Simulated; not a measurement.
# MoPb: single points about a listed cell

A set of self-consistent runs on MoPb under further strains and shifts, swapped elements, distortions that keep the symmetry, to map its energy surface near the listed cell.

Method: DFT PBE, scalar-relativistic, plane waves, PAW.

### Step 1. The structure to begin with

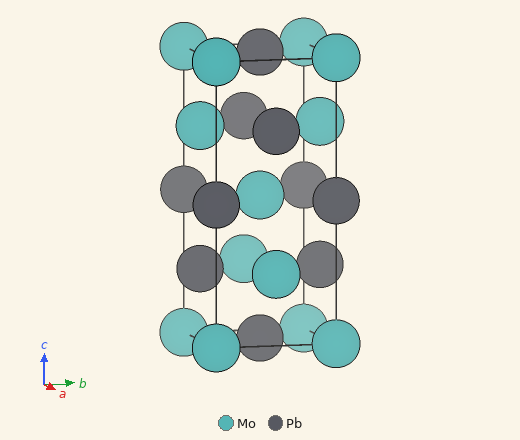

The starting structure, seen slightly off an axis (molybdenum teal, lead dark grey). Atoms on the faces are drawn again on the opposite ones. The cell drawn here is the conventional one.

Structure file:

```
Mo Pb
1.0
    -2.06456    2.06456    4.79799
     2.06456   -2.06456    4.79799
     2.06456    2.06456   -4.79799
Mo Pb
2 2
Direct
  0.75000 0.25000 0.50000
  0.00000 0.00000 0.00000
  0.25000 0.75000 0.50000
  0.50000 0.50000 0.00000
```

The structure comes from the Materials Project (structure only).

### Step 2. A distortion that keeps the symmetry

Against the listed cell: strain xx, yy, zz, yz, xz, xy = +6.1, +6.1, +0.1, +0.0, +0.0, +0.0 %.

Contents of input.yaml:

```yaml
crystal:
  lattice:
    - [-2.1901699521, 2.1901699521, 4.8020213124]
    - [2.1901699521, -2.1901699521, 4.8020213124]
    - [2.1901699521, 2.1901699521, -4.8020213124]
  atoms:
    - { symbol: Mo, position: [0.75, 0.25, 0.5] }
    - { symbol: Mo, position: [0.0, 0.0, 0.0] }
    - { symbol: Pb, position: [0.25, 0.75, 0.5] }
    - { symbol: Pb, position: [0.5, 0.5, 0.0] }
basis:
  ecutwfc: 420
kpoints:
  mp_grid: { grid: [14, 14, 14] }
hamiltonian:
  xc: pbe
scf:
  occupations: { method: gaussian, width: 0.1 }
output:
  forces: true
  stress: true
  eigenvalues: true
  write_density: true
  write_potential: true
  elf: true
  volumetric_format: npy
```

The run is started by

```bash
$ dft run input.yaml --threads 1 --pin off --max-ram 1331MiB --backend cpu --events-out ev --progress --plain --runs-dir out
```

Log:

```text
Warning: RAYON_NUM_THREADS=1 ignored (pool sized by the plan → 1); use --threads N
Engine: dft, x86_64-unknown-linux-gnu
Pseudopotentials: kind: paw
Pseudopotential: Mo, paw, valence charge 14, recommended cutoff 420 eV (normal), Mo.paw
Pseudopotential: Pb, paw, valence charge 14, recommended cutoff 420 eV (normal), Pb.paw
Functional definition: PBE
  parameter kappa = 0.804
  parameter beta = 0.06672455060314922
  exchange = pbe_x(kappa = kappa, mu = beta*pi^2/3)
  correlation = pbe_c(beta = beta)
Crystal: 4 atoms, lattice volume = 92.138 Å³
Basis set: ecut = 420 eV, 1825 PW (Γ), exchange–correlation on 80×80×80 points (8 copies of the dense FFT grid, shifted against one another)
Bands: 34, of which v1, the nominal top of the filled ones, is band 28 counted from 1 (27 counted from 0)
Symmetry: 16 space group operations
Space group: I41/amd (ITA 141), of the structure as read, at distance tolerance 4.5e-5 Å
k-points: 244 of 2744
Non-local potential: Mo, projectors of the file, l = 0: 3, l = 1: 2, l = 2: 2, l = 3: 1
Non-local potential: Pb, projectors of the file, l = 0: 2, l = 1: 2, l = 2: 2, l = 3: 2
PAW form: soft (Blöchl's): semilocal exchange-correlation on the pseudo side does not see the compensation charge
PAW one-centre angular grid: Mo, 590 points (default); XC on 64 Gauss nodes
PAW one-centre angular grid: Pb, 590 points (default); XC on 64 Gauss nodes
Initial density: superposition of atomic densities (neutral atoms: chi_scale 0, normalization atom), corrected by the library's trained network
Initial wavefunctions: pseudopotential atomic-orbital guess
Functional: x = pbe(κ = 0.804, μ = 0.2195149727645171), c = pbe(β = 0.06672455060314922)
SCF iter   1: F=—  HF=-33720.520917 eV  |F-HF|=—  |Δ(HF+E_count)|=         —  Δρ=3.21e-3  dr2=3.79e-3  ethr=1.77e-3  ⟨swp⟩=6.5  Hψ=33539  notcnv=0
preconditioner: auto → Kerker (q_TF=auto, 2.511 Å⁻¹)  [metal: Δε(μ)=0.000 eV  Ē_g=11.252 eV  σ=0.100 eV  W_gap=0.00  n_scr=30 (ndim 8)  ℏωp=24.5 eV  f_vac=0.000  D(μ)=6.19/eV (n_scr^D=68)]
SCF iter   2: F=—  HF=-33720.522902 eV  |F-HF|=—  |Δ(HF+E_count)|=   1.99e-3  Δρ=1.93e-3  dr2=1.58e-3  ethr=6.77e-6  ⟨swp⟩=2.8  Hψ=17360  notcnv=0
SCF iter   3: F=—  HF=-33720.523067 eV  |F-HF|=—  |Δ(HF+E_count)|=   1.66e-4  Δρ=2.58e-4  dr2=4.27e-5  ethr=2.82e-6  ⟨swp⟩=2.0  Hψ=10071  notcnv=0
SCF iter   4: F=—  HF=-33720.523068 eV  |F-HF|=—  |Δ(HF+E_count)|=   6.08e-7  Δρ=1.12e-4  dr2=9.59e-6  ethr=7.62e-8  ⟨swp⟩=2.6  Hψ=13788  notcnv=0
SCF iter   5: F=—  HF=-33720.523068 eV  |F-HF|=—  |Δ(HF+E_count)|=   4.00e-7  Δρ=1.85e-5  dr2=2.75e-7  ethr=1.71e-8  ⟨swp⟩=2.2  Hψ=10070  notcnv=0
SCF iter   6: F=-33720.523068 eV  HF=-33720.523068 eV  |F-HF|=3.47e-9  |Δ(HF+E_count)|=   5.45e-8  Δρ=6.57e-6  dr2=2.54e-8  ethr=1.79e-10  ⟨swp⟩=11.1  Hψ=59233  notcnv=0
SCF 1 converged in 6 iterations: F = -33720.523068 eV  dr2 = 2.54e-8
SCF converged after 6 iterations
Free energy (F): -33720.523068 eV
Harris-Foulkes:  -33720.523068 eV  (|F-HF|=3.47e-9)
Internal energy: -33720.492108 eV  (E = F + TS)
E sigma→0 (E₀):  -33720.507588 eV
Entropy (-TS):   -0.030960 eV (-7.740 meV/atom)
Fermi energy:    14.268468 eV
--- Per-component energies (eV) ---
  E_band       = -267.554430
  E_kinetic    = 1453.802887
  E_local      = -3798.824462  (includes V_loc(G=0)·N_el)
  E_nonlocal   = 990.606226
  E_hartree    = 1385.315489
  E_xc         = -800.312654
  E_vxc        = -712.701855  (∫ρ·V_xc dr)
  E_paw        = -27222.338815  (= ΣΔE_a)
  E_vpaw       = -971.073200  (= ΣTr[D̂ρ^β])
  E_aug_tail   = 0.000179  (compensation charges beyond the density's cutoff)
  E_ewald      = -5728.740957
  E_smearing   = -0.030960  (= −TS)
  E_closure    = 0.000000  (closes the sum)
  Σ components = -33720.523068   (vs F -33720.523068, Δ=0.00e0)
--- Forces (eV/Å), atoms counted from 1 ---
  atom   1  Mo    -0.00000000     0.00000000     0.00000000
  atom   2  Mo     0.00000000     0.00000000     0.00000000
  atom   3  Pb     0.00000000    -0.00000000     0.00000000
  atom   4  Pb     0.00000000     0.00000000     0.00000000
  max |Σ_I F_I| component: 2.78e-17 eV/Å
--- Stress (GPa, compression-positive) ---
      -10.671058      -0.000000       0.000000
       -0.000000     -10.671058      -0.000000
       -0.000000      -0.000000     -12.018180
  P = ⅓ Tr σ = -11.1201 GPa (-111.201 kbar)
--- Band table (eV; the first three rows and the last of 244) ---
  k-point 0: bands = ["-46.7724", "-46.7471", "-20.8873", "-20.8523", "-20.8523", "-20.8009", "-20.8009", "-20.7141", "-2.6761", "-2.6761", "-2.6754", "-2.5901", "-2.5380", "-2.4899", "-2.4577", "-2.4280", "-2.4094", "-2.4094", "3.0334", "7.6858", "11.2312", "12.4385", "12.4385", "12.6845", "13.1497", "13.1497", "13.2051", "13.4611", "14.1819", "14.3716", "14.6880", "16.2547", "16.2547", "17.0059"]
  k-point 1: bands = ["-46.7720", "-46.7474", "-20.8877", "-20.8535", "-20.8520", "-20.8021", "-20.7993", "-20.7146", "-2.6964", "-2.6754", "-2.6506", "-2.5837", "-2.5385", "-2.4991", "-2.4529", "-2.4360", "-2.4079", "-2.3986", "3.1114", "7.6797", "11.1218", "12.1530", "12.2143", "12.7459", "12.8585", "13.1584", "13.4074", "13.5055", "14.2162", "14.3057", "14.7424", "16.2416", "16.5985", "16.7887"]
  k-point 2: bands = ["-46.7711", "-46.7483", "-20.8886", "-20.8570", "-20.8512", "-20.8053", "-20.7944", "-20.7162", "-2.7120", "-2.6726", "-2.6222", "-2.5669", "-2.5406", "-2.5241", "-2.4450", "-2.4399", "-2.4034", "-2.3850", "3.3382", "7.6180", "10.9154", "11.6404", "11.9083", "12.0354", "13.0333", "13.1339", "13.5498", "13.9251", "14.0990", "14.3335", "14.8940", "16.1169", "16.3353", "17.0118"]
  k-point 243: bands = ["-46.7597", "-46.7597", "-20.8701", "-20.8701", "-20.8015", "-20.8015", "-20.7828", "-20.7828", "-2.7737", "-2.7737", "-2.6953", "-2.6953", "-2.5092", "-2.5092", "-2.3847", "-2.3847", "-2.3051", "-2.3051", "4.6700", "4.6700", "11.9733", "11.9733", "12.5202", "12.5202", "13.1463", "13.1463", "14.0034", "14.0034", "14.6732", "14.6732", "15.3594", "15.3594", "16.1381", "16.1381"]
```

It took 2.4 min on 1 thread of an x86-64 CPU, shared host; peak memory 0.75 GiB.

Axes a, b and c in the maps are those of this run's conventional cell (a, b, c = 4.380, 4.380, 9.604 Å).

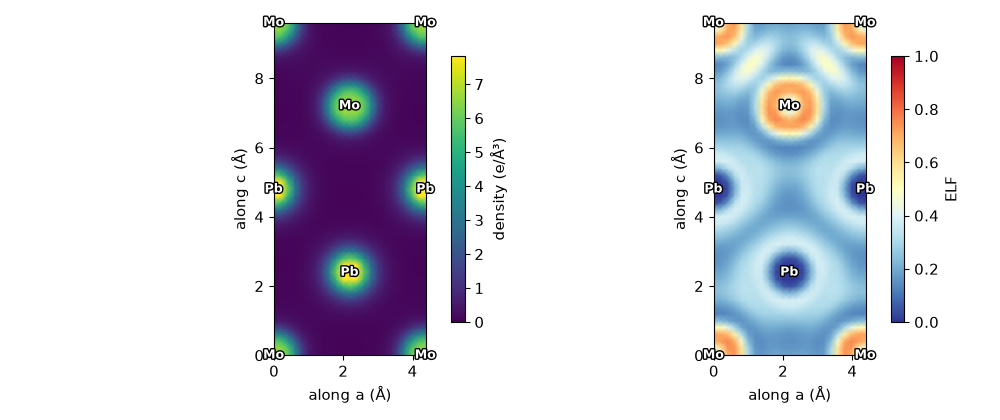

Density (left) and ELF (right) in a lattice plane of the grid's cell (edges 4.38 and 9.60 Å, at 0.000 of the third edge), which holds Mo and Pb. Only atoms in the plane are labelled; the density scale stops at 7.83 e/Å³. Both are smooth fields of the valence electrons: close to the nuclei they are not physical.

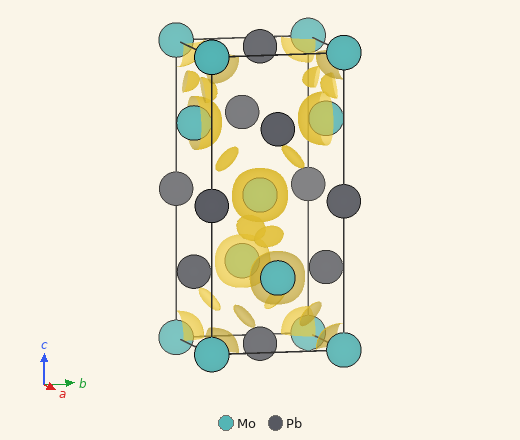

Surface of ELF = 0.43, drawn in one cell.

Maxima of ELF outside the ion cores: 0.49 on the Mo–Mo line, 1.6 Å from Mo.

### Step 3. A distortion that keeps the symmetry

Against the listed cell: strain xx, yy, zz, yz, xz, xy = -0.4, -0.4, +8.6, +0.0, +0.0, +0.0 %.

Contents of input.yaml:

```yaml
crystal:
  lattice:
    - [-2.0555605097, 2.0555605097, 5.2088909492]
    - [2.0555605097, -2.0555605097, 5.2088909492]
    - [2.0555605097, 2.0555605097, -5.2088909492]
  atoms:
    - { symbol: Mo, position: [0.75, 0.25, 0.5] }
    - { symbol: Mo, position: [0.0, 0.0, 0.0] }
    - { symbol: Pb, position: [0.25, 0.75, 0.5] }
    - { symbol: Pb, position: [0.5, 0.5, 0.0] }
basis:
  ecutwfc: 420
kpoints:
  mp_grid: { grid: [14, 14, 14] }
hamiltonian:
  xc: pbe
scf:
  occupations: { method: gaussian, width: 0.1 }
output:
  forces: true
  stress: true
  eigenvalues: true
  populations: true
```

The run is started by

```bash
$ dft run input.yaml --threads 1 --pin off --max-ram 1331MiB --backend cpu --events-out ev --progress --plain --runs-dir out
```

Log:

```text
Warning: RAYON_NUM_THREADS=1 ignored (pool sized by the plan → 1); use --threads N
basis.fft_grid_basis auto: the FFT boxes are laid along the combinations [[1, 0, 1], [0, 1, 1], [0, 0, 1]] of the cell's own vectors, 4.111, 4.111 and 5.965 Å long. The dense box has 30×30×40 points. Along the cell's own vectors, as sized, it would have 40×40×40, 1.78 times as many. Of the 16 symmetry operations that the crystal satisfies within crystal.symmetry.tolerance (time reversal apart; of a slab, those that keep its plane) the dense box along the cell's own vectors carries 16, and the one as laid loses 14 of those. basis.fft_grid_basis: typed keeps the cell's own vectors: state it where this run's energies or levels are differenced outside the engine with another run's, or held beside a run that keeps those vectors.
[... 9 set-up lines as earlier in the session ...]
Crystal: 4 atoms, lattice volume = 88.037 Å³
Basis set: ecut = 420 eV, 1693 PW (Γ), FFT grids on a1+a3, a2+a3, a3, exchange–correlation on 60×60×80 points (8 copies of the dense FFT grid, shifted against one another)
Bands: 34, of which v1, the nominal top of the filled ones, is band 28 counted from 1 (27 counted from 0)
[... 1 set-up line as earlier in the session ...]
Space group: I41/amd (ITA 141), of the structure as read, at distance tolerance 4.4e-5 Å
k-points: 244 of 2744
[... 8 set-up lines as earlier in the session ...]
SCF iter   1: F=—  HF=-33720.701690 eV  |F-HF|=—  |Δ(HF+E_count)|=         —  Δρ=6.23e-3  dr2=1.84e-2  ethr=1.77e-3  ⟨swp⟩=6.6  Hψ=34101  notcnv=0
preconditioner: auto → Kerker (q_TF=auto, 2.530 Å⁻¹)  [metal: Δε(μ)=0.003 eV  Ē_g=11.452 eV  σ=0.100 eV  W_gap=0.02  n_scr=32 (ndim 8)  ℏωp=25.0 eV  f_vac=0.000  D(μ)=4.46/eV (n_scr^D=32)]
SCF iter   2: F=—  HF=-33720.701502 eV  |F-HF|=—  |Δ(HF+E_count)|=   1.88e-4  Δρ=3.24e-3  dr2=4.99e-3  ethr=3.29e-5  ⟨swp⟩=1.9  Hψ=12211  notcnv=0  defer=2
SCF iter   3: F=—  HF=-33720.701718 eV  |F-HF|=—  |Δ(HF+E_count)|=   2.16e-4  Δρ=5.65e-4  dr2=1.89e-4  ethr=8.91e-6  ⟨swp⟩=2.2  Hψ=11810  notcnv=0  defer=2
SCF iter   4: F=—  HF=-33720.701764 eV  |F-HF|=—  |Δ(HF+E_count)|=   4.58e-5  Δρ=9.75e-5  dr2=5.90e-6  ethr=3.38e-7  ⟨swp⟩=2.4  Hψ=11651  notcnv=0  defer=2
SCF iter   5: F=—  HF=-33720.701765 eV  |F-HF|=—  |Δ(HF+E_count)|=   1.20e-6  Δρ=1.92e-5  dr2=2.39e-7  ethr=1.05e-8  ⟨swp⟩=2.2  Hψ=10069  notcnv=0  defer=2
SCF iter   6: F=-33720.701765 eV  HF=-33720.701765 eV  |F-HF|=4.01e-9  |Δ(HF+E_count)|=   7.75e-8  Δρ=4.35e-6  dr2=1.30e-8  ethr=1.79e-10  ⟨swp⟩=6.8  Hψ=36370  notcnv=0
SCF 1 converged in 6 iterations: F = -33720.701765 eV  dr2 = 1.30e-8
SCF converged after 6 iterations
Free energy (F): -33720.701765 eV
Harris-Foulkes:  -33720.701765 eV  (|F-HF|=4.01e-9)
Internal energy: -33720.678968 eV  (E = F + TS)
E sigma→0 (E₀):  -33720.690366 eV
Entropy (-TS):   -0.022797 eV (-5.699 meV/atom)
Fermi energy:    15.039335 eV
--- Per-component energies (eV) ---
  E_band       = -225.046572
  E_kinetic    = 1459.731557
  E_local      = -3697.352982  (includes V_loc(G=0)·N_el)
  E_nonlocal   = 991.015478
  E_hartree    = 1355.106618
  E_xc         = -802.135715
  E_vxc        = -715.278192  (∫ρ·V_xc dr)
  E_paw        = -27223.776057  (= ΣΔE_a)
  E_vpaw       = -973.378675  (= ΣTr[D̂ρ^β])
  E_aug_tail   = 0.000203  (compensation charges beyond the density's cutoff)
  E_ewald      = -5803.268070
  E_smearing   = -0.022797  (= −TS)
  E_closure    = 0.000000  (closes the sum)
  Σ components = -33720.701765   (vs F -33720.701765, Δ=0.00e0)
--- Forces (eV/Å), atoms counted from 1 ---
  atom   1  Mo     0.00000000     0.00000000     0.00000000
  atom   2  Mo     0.00000000     0.00000000     0.00000000
  atom   3  Pb     0.00000000     0.00000000     0.00000000
  atom   4  Pb    -0.00000000    -0.00000000     0.00000000
  max |Σ_I F_I| component: 2.08e-17 eV/Å
--- Stress (GPa, compression-positive) ---
       -6.299945      -0.000000       0.000000
       -0.000000      -6.299945       0.000000
        0.000000       0.000000      -7.979305
  P = ⅓ Tr σ = -6.8597 GPa (-68.597 kbar)
--- Band table (eV; the first three rows and the last of 244) ---
  k-point 0: bands = ["-45.9062", "-45.8869", "-20.0489", "-20.0489", "-20.0176", "-20.0176", "-19.9426", "-19.7781", "-1.8872", "-1.8736", "-1.8495", "-1.8495", "-1.7890", "-1.7864", "-1.7608", "-1.7503", "-1.6546", "-1.6546", "3.6498", "7.5912", "11.5097", "13.4021", "13.6383", "13.6831", "13.6831", "14.2714", "14.2714", "14.5581", "14.6554", "15.3552", "16.2789", "17.2346", "17.2346", "18.0663"]
  k-point 1: bands = ["-45.9059", "-45.8871", "-20.0497", "-20.0496", "-20.0203", "-20.0193", "-19.9387", "-19.7796", "-1.8993", "-1.8660", "-1.8492", "-1.8312", "-1.7923", "-1.7836", "-1.7578", "-1.7422", "-1.6554", "-1.6508", "3.7438", "7.6360", "11.4469", "13.1357", "13.3193", "13.6030", "13.7515", "13.8814", "14.4736", "14.5469", "14.7886", "15.4119", "15.8417", "17.2070", "17.6296", "17.8427"]
  k-point 2: bands = ["-45.9050", "-45.8877", "-20.0517", "-20.0516", "-20.0272", "-20.0239", "-19.9284", "-19.7839", "-1.9188", "-1.8475", "-1.8437", "-1.8111", "-1.7993", "-1.7700", "-1.7498", "-1.7204", "-1.6570", "-1.6423", "4.0151", "7.7300", "11.3266", "12.5617", "12.7755", "12.9080", "13.5373", "14.0687", "14.4713", "14.7253", "14.9680", "15.5858", "15.6080", "17.0494", "17.3501", "17.7478"]
  k-point 243: bands = ["-45.8965", "-45.8965", "-20.0632", "-20.0632", "-20.0030", "-20.0030", "-19.8611", "-19.8611", "-1.9470", "-1.9470", "-1.9341", "-1.9341", "-1.8174", "-1.8174", "-1.6680", "-1.6680", "-1.5529", "-1.5529", "5.0631", "5.0631", "12.7644", "12.7644", "13.6539", "13.6539", "14.5421", "14.5421", "14.8340", "14.8340", "14.9213", "14.9213", "16.1917", "16.1917", "17.8317", "17.8317"]
--- Löwdin populations: 4 sites ---
  site symbol       q [e]
     0     Mo     13.8724
     1     Mo     13.8724
     2     Pb     14.0234
     3     Pb     14.0234
  spilling = 0.003721 (of n_electrons = 56.000000)
```

It took 1.7 min on 1 thread of an x86-64 CPU, shared host; peak memory 0.72 GiB.

Site by site:

| atom | Löwdin electrons |
| --- | --- |
| Mo1 | 13.87 |
| Mo2 | 13.87 |
| Pb3 | 14.02 |
| Pb4 | 14.02 |

The Löwdin counts miss 0.21 of the 56 electrons, which the atomic orbitals do not span, so they are no charges.

(Part 1 of 2 ends here.)
